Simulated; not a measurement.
**C₃H₉AlS: trial inputs and their diagnosis**

Aim: try 3 inputs for C₃H₉AlS as typed, read how each ends, and find what has to change.

The runs use an electronic-structure code, Gaussian basis; the settings change from run to run.

## (1) The molecule

The structure was relaxed beforehand with PBE0-D4 in a triple-zeta def2 set.

14 atoms, charge 0, spin multiplicity 1.

Atoms are counted from 1 here; the program's logs count them from 0.

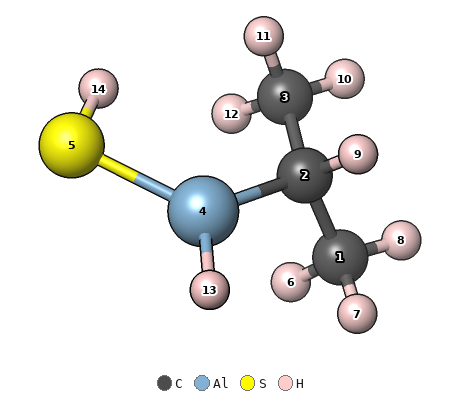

The geometry (carbon dark grey, aluminium light blue, sulfur yellow, hydrogen pink); atoms are numbered from 1 in the order of the file.

## (2) Attempt 1

Contents of in.yaml:

```yaml
crystal:
  periodic: [false, false, false]
  atoms:
    - {symbol: C, position_ang: [-0.549952, -0.041506, -1.588577]}
    - {symbol: C, position_ang: [0.412345, -0.087253, -0.397994]}
    - {symbol: C, position_ang: [0.534183, 1.278450, 0.268800]}
    - {symbol: Al, position_ang: [-0.085288, -1.555177, 0.813312]}
    - {symbol: S, position_ang: [-0.503734, -1.194336, 2.930929]}
    - {symbol: H, position_ang: [-1.561241, 0.241575, -1.277898]}
    - {symbol: H, position_ang: [-0.623389, -1.003756, -2.103778]}
    - {symbol: H, position_ang: [-0.227690, 0.700447, -2.328726]}
    - {symbol: H, position_ang: [1.402690, -0.367834, -0.787472]}
    - {symbol: H, position_ang: [0.842249, 2.046443, -0.450725]}
    - {symbol: H, position_ang: [1.267575, 1.281161, 1.080008]}
    - {symbol: H, position_ang: [-0.421867, 1.605913, 0.690564]}
    - {symbol: H, position_ang: [-0.236051, -3.058814, 0.335757]}
    - {symbol: H, position_ang: [-0.262630, 0.125588, 2.844704]}
basis:
  gaussian: {orbitals: def2-TZVPD}
hamiltonian: {xc: {name: wB97X}}
outputs: {forces: true}
```

Started as:

```bash
$ dft run in.yaml --threads 4 --pin off --events-out ev --progress --plain --max-ram 10444MiB
```

What it wrote:

```text
Error: YAML parse error: error: line 21 column 1: unknown field `outputs`, expected one of crystal, accuracy, basis, kpoints, hamiltonian, magnetization, projection, total_charge, correlation, batch, efield, external_charges, scf, relax, neb, saddle, md, ramp, phonons, dielectric, real_time, elastic, magnetic_configurations, gw, evaluate, workflow, output, checkpoint, execution
  --> <input>:21:1
   |
19 |   gaussian: {orbitals: def2-TZVPD}
20 | hamiltonian: {xc: {name: wB97X}}
21 | outputs: {forces: true}
   | ^ unknown field `outputs`, expected one of crystal, accuracy, basis, kpoints, hamiltonian, magnetization, projection, total_charge, correlation, batch, efield, external_charges, scf, relax, neb, saddle, md, ramp, phonons, dielectric, real_time, elastic, magnetic_configurations, gw, evaluate, workflow, output, checkpoint, execution
```

It took 0.05 s on 4 threads of Arm Neoverse V1, shared host.

**Diagnosis.** Refused before any calculation. The input holds a key that doesn't belong there. To mend it, remove the key, or spell it as the input reference has it.

## (3) Attempt 2

Contents of in.yaml:

```yaml
crystal:
  periodic: [false, false, false]
  atoms:
    - {symbol: C, position_ang: [-0.549952, -0.041506, -1.588577]}
    - {symbol: C, position_ang: [0.412345, -0.087253, -0.397994]}
    - {symbol: C, position_ang: [0.534183, 1.278450, 0.268800]}
    - {symbol: Al, position_ang: [-0.503734, -1.144336, 2.930929]}
    - {symbol: S, position_ang: [-0.503734, -1.194336, 2.930929]}
    - {symbol: H, position_ang: [-1.561241, 0.241575, -1.277898]}
    - {symbol: H, position_ang: [-0.623389, -1.003756, -2.103778]}
    - {symbol: H, position_ang: [-0.227690, 0.700447, -2.328726]}
    - {symbol: H, position_ang: [1.402690, -0.367834, -0.787472]}
    - {symbol: H, position_ang: [0.842249, 2.046443, -0.450725]}
    - {symbol: H, position_ang: [1.267575, 1.281161, 1.080008]}
    - {symbol: H, position_ang: [-0.421867, 1.605913, 0.690564]}
    - {symbol: H, position_ang: [-0.236051, -3.058814, 0.335757]}
    - {symbol: H, position_ang: [-0.262630, 0.125588, 2.844704]}
basis:
  gaussian: {orbitals: cc-pVTZ}
hamiltonian: {xc: {name: CAM-B3LYP}}
output: {forces: true}
```

Same command.

What it wrote, cut to the lines that bear on the results:

```text
Functional definition: CAM-B3LYP
  name "CAM-B3LYP"
  cite "Yanai, Tew & Handy, Chem. Phys. Lett. 393, 51 (2004) doi:10.1016/j.cplett.2004.06.011"
  cite "Iikura, Tsuneda, Yanai & Hirao, J. Chem. Phys. 115, 3540 (2001) doi:10.1063/1.1383587"
  cite "Becke, Phys. Rev. A 38, 3098 (1988) doi:10.1103/PhysRevA.38.3098"
  cite "Lee, Yang & Parr, Phys. Rev. B 37, 785 (1988) doi:10.1103/PhysRevB.37.785"
  cite "Vosko, Wilk & Nusair, Can. J. Phys. 58, 1200 (1980) doi:10.1139/p80-159"
[...]
  # Exact exchange under (alpha + beta erf(omega r))/r, Becke's under what is left of 1/r.
[...]
1595 factors; their error is unknown
408 factors; integrals over basis functions are off by at most 2.8e-5 eV
[...]
a density is far from that of the atoms, so the factors are made again for it
1810 factors; integrals over basis functions are off by at most 9.8e-4 eV
[...]
Atom 4 at    -0.503734    -1.194336     2.930929 Å, force   132.632468 -1133011.510105     9.709653 eV/Å
Atom 5 at    -1.561241     0.241575    -1.277898 Å, force     0.079644    -0.063388    -0.065905 eV/Å
Atom 6 at    -0.623389    -1.003756    -2.103778 Å, force     0.020928     0.133914     0.214294 eV/Å
Atom 7 at    -0.227690     0.700447    -2.328726 Å, force     0.169702    -0.033949     0.028003 eV/Å
Atom 8 at     1.402690    -0.367834    -0.787472 Å, force    -0.347855    -0.771539     0.796224 eV/Å
Atom 9 at     0.842249     2.046443    -0.450725 Å, force     0.049555    -0.210270     0.005226 eV/Å
Atom 10 at     1.267575     1.281161     1.080008 Å, force    -0.206684    -0.084786     0.503587 eV/Å
Atom 11 at    -0.421867     1.605913     0.690564 Å, force    -0.012987    -0.075260     0.452394 eV/Å
Atom 12 at    -0.236051    -3.058814     0.335757 Å, force     0.072450     0.933231     1.176950 eV/Å
Atom 13 at    -0.262630     0.125588     2.844704 Å, force     2.717184   -14.049651     1.290689 eV/Å
Dipole moment:    -0.321023     0.778554     0.755070 e Å
```

Wall time 40 s (4 threads of Arm Neoverse V1, shared host); peak memory 1.3 GiB.

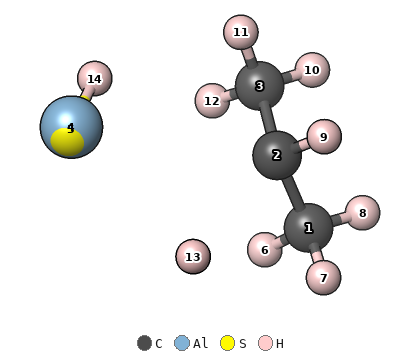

The geometry of this input.

What is wrong: It ended without an error, which proves nothing about the input. One atom was put on top of another. The shortest distance is 0.05 Å (Al4–S5), against 1.09 Å in the relaxed molecule. Its energy is no property of the relaxed molecule. Fix: restore the atom's position.

## (4) Attempt 3

Contents of in.yaml:

```yaml
crystal:
  periodic: [false, false, false]
  atoms:
    - {symbol: C, position_ang: [-0.549952, -0.041506, -1.588577]}
    - {symbol: C, position_ang: [0.412345, -0.087253, -0.397994]}
    - {symbol: C, position_ang: [0.534183, 1.278450, 0.268800]}
    - {symbol: Al, position_ang: [-0.085288, -1.555177, 0.813312]}
    - {symbol: S, position_ang: [-0.503734, -1.194336, 2.930929]}
    - {symbol: H, position_ang: [-1.561241, 0.241575, -1.277898]}
    - {symbol: H, position_ang: [-0.623389, -1.003756, -2.103778]}
    - {symbol: H, position_ang: [-0.227690, 0.700447, -2.328726]}
    - {symbol: H, position_ang: [1.402690, -0.367834, -0.787472]}
    - {symbol: H, position_ang: [0.842249, 2.046443, -0.450725]}
    - {symbol: H, position_ang: [1.267575, 1.281161, 1.080008]}
    - {symbol: H, position_ang: [-0.421867, 1.605913, 0.690564]}
    - {symbol: H, position_ang: [-0.236051, -3.058814, 0.335757]}
    - {symbol: H, position_ang: [-0.262630, 0.125588, 2.844704]}
basis:
  gaussian: {orbitals: "6-311G**", point_charges: [{charge: 1.00, position_ang: [5.555, 0.699, -0.309]}]}
hamiltonian: {xc: {name: wB97X-V}}
output: {forces: true}
```

The command is unchanged.

What it wrote:

```text
Error: <dir> can't be read: No such file or directory (os error 2)
```

Run time: 0.05 s. Hardware: 4 threads of Arm Neoverse V1, shared host.

**Diagnosis.** The program refused the input before any cycle. It says: «<dir> can't be read: No such file or directory (os error 2)» The basis set isn't in the library under that name. What to do: name a listed orbital basis.

## (5) How the tries ended

| attempt | level | ended | cause | time |
| --- | --- | --- | --- | --- |
| 1 | wB97X/def2-TZVPD | refused | the input holds a key that doesn't belong there | 0.05 s |
| 2 | CAM-B3LYP/cc-pVTZ | converged | one atom was put on top of another | 40 s |
| 3 | wB97X-V/6-311G** | refused | the basis set isn't in the library under that name | 0.05 s |

2 refused, 1 converged. A refusal costs next to no computing time. The dangerous case is the input that converges on a wrong geometry, charge, spin, basis or grid: often only a look at the input shows it.
